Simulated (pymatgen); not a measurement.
# Mg₃V₂O₈ in two crystal structures

Mg₃V₂O₈ is shown here in two structures: orthorhombic Cmce with a = 6.036 Å, b = 11.461 Å and c = 8.293 Å, and trigonal R3̄m with a = 5.995 Å and c = 13.732 Å; both cells were computed by DFT. Both are simulations from the crystal structure: Cu Kα radiation (1.5418 Å), from 0° to 40°, kinematic theory, B factors of 1.3 to 2.3 Å². Lines under 1 % of the strongest are left out.

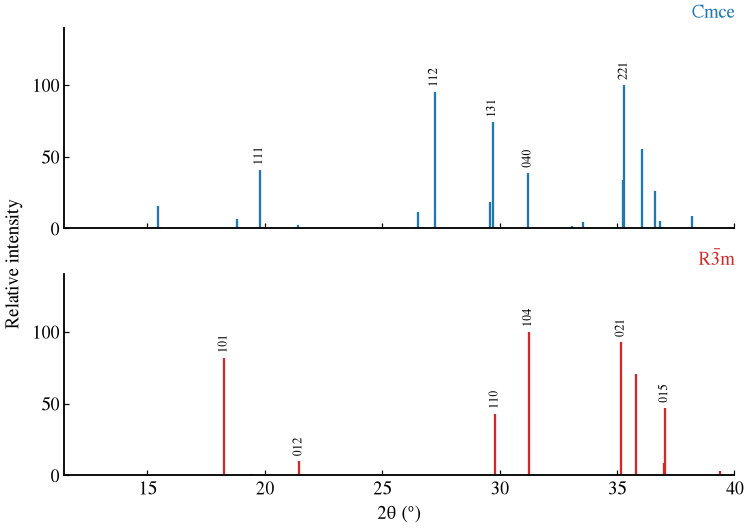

A line at 27.23° (95 %) points to Cmce: R3̄m has none within 0.6° of it. Both take about 11.0 Å³ an atom, so the density would hardly tell them apart. The simulation doesn't tell which of the two is stable.

Wall times of the underlying runs (pymatgen, X-ray powder pattern, Mg3V2O8): 2 runs, 2.1 to 2.4 s each, on 1 thread of AMD EPYC 7R43 (Zen 3), shared host.
